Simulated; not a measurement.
Gd

Input file:

```
crystal:
  lattice:
    - [3.636, 0.0, 0.0]
    - [-1.818, 3.1488683682, 0.0]
    - [0.0, 0.0, 5.7826]
  atoms:
    - { symbol: Gd, position: [0.6666666667, 0.3333333333, 0.75], spin: 7.0 }
    - { symbol: Gd, position: [0.3333333333, 0.6666666667, 0.25], spin: 7.0 }
hamiltonian:
  xc: hse06
  pseudopotentials: { kind: paw }
magnetization:
  spin_polarized: true
kpoints:
  mp_grid: { grid: [4, 4, 3] }
scf:
  occupations: { method: fermi_dirac, width: 0.05 }
output:
  forces: true
  stress: true
  write_density: true
  write_potential: true
  elf: true
  volumetric_format: npy
relax:
  f_tol: 0.01
  max_steps: 40
  cell: { stress_tol: 0.05 }
```

Launched as:

```sh
dft run input.yaml --threads 2 --pin off --max-ram 5632MiB --backend cpu --events-out ev --progress --plain --runs-dir out
```

Below, planes, directions and counts refer to the conventional cell (a = 3.70 Å, b = 3.70 Å, c = 5.87 Å, α = 90.00°, β = 90.00°, γ = 120.00°).

The fields are those of the relaxed geometry.

Space group P6₃/mmc; spin-polarised.

Method: Kohn-Sham DFT of a periodic cell, HSE06, built-in PAW.

The density is the valence pseudo-density of a PAW calculation; it isn't the true density close to the nuclei.

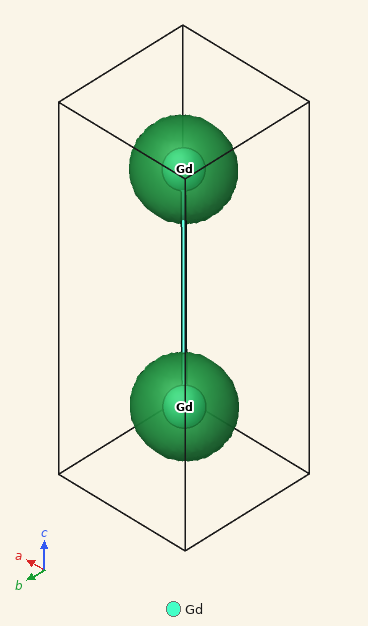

Figure 1. Isosurface of the spin density at +0.5 e/Å³ (green), seen at an oblique angle. Sticks mark near contacts.

> Where is the spin, and how is it ordered?

The spin density sits on Gd: +7.6 μB (×2) in one cell of 2 atoms: parallel moments (a ferromagnetic arrangement) in this solution. The cell of the calculation (2 atoms) carries 15.8 μB of net spin moment.

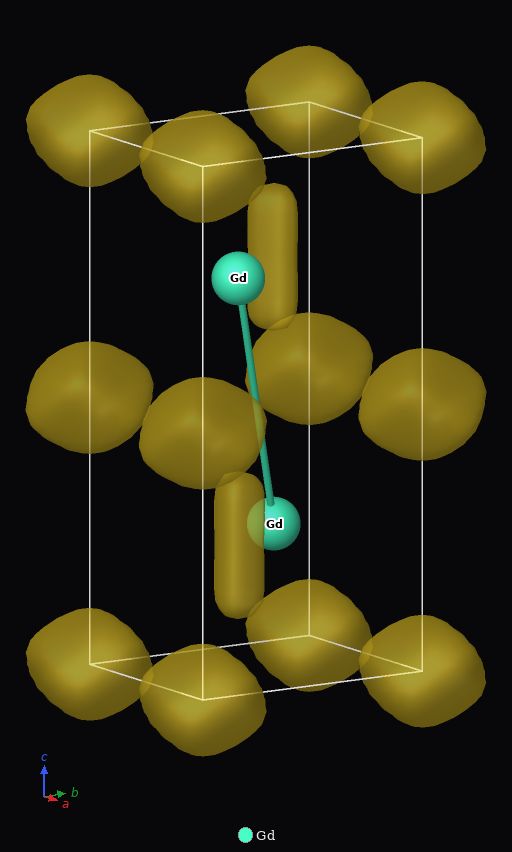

Figure 2. Isosurface of the electron localisation function at 0.65 (yellow), seen slightly off an axis. Only the valence region is drawn (cores and ρ < 0.01 e/Å³ removed). Sticks mark near contacts.

> Identify the bonds, lone pairs and shells in this picture.

The ELF exceeds this value in four pockets between the atoms, centred on no nucleus (multi-centre or interstitial), counted in one cell of 2 atoms. Regions shared between cells count once. There are no localised bonds or lone pairs at this value.


Gd–Gd (3.63 Å): the ELF is about 0.15 at the midpoint: no shared electron pair shows on this line. Gd–Gd (3.70 Å): the ELF is about 0.25 at the midpoint; no shared electron pair shows on this line.

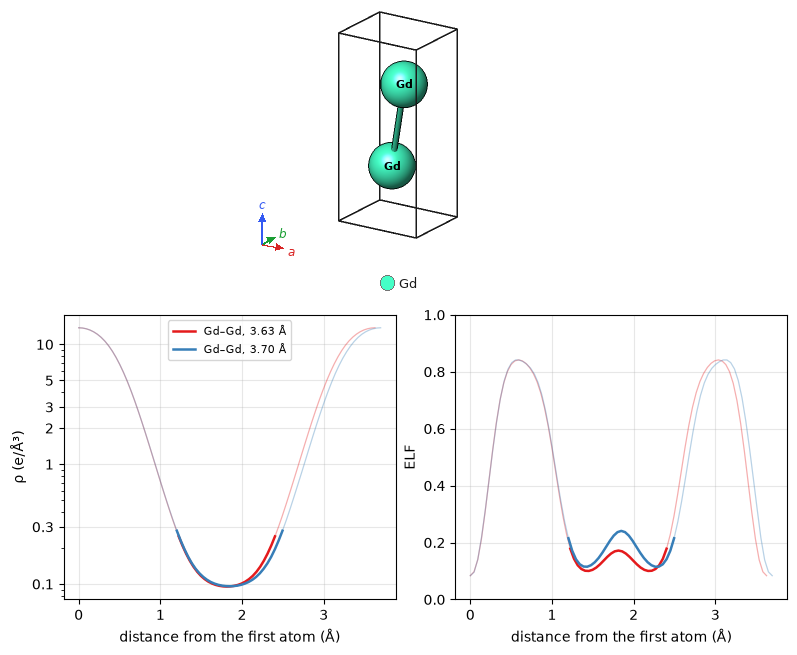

Figure 3. Valence pseudo-density and electron localisation function along straight lines between neighbouring atoms. Thin, pale parts lie inside the atomic spheres. The structure is drawn too.

> Compare the contacts.

Gd–Gd (3.63 Å): the density is about 0.1 e/Å³ at the midpoint; the ELF is about 0.15 at the midpoint: no localised pair shows between them.
Gd–Gd (3.70 Å): ρ is about 0.1 e/Å³ halfway; the ELF is about 0.25 at the midpoint (no shared electron pair shows on this line).

> Does the calculation give a band gap?

It is metallic or semimetallic at this level of theory: no gap opens.

Run time: the HSE06 cell relaxation behind this (2 atoms in its input) took 4.2 min on 2 threads of Intel Xeon at 2.5 GHz (Skylake/Cascade Lake), with a peak memory of 0.85 GiB. The host was shared, so the time is rough. The program was a development build.
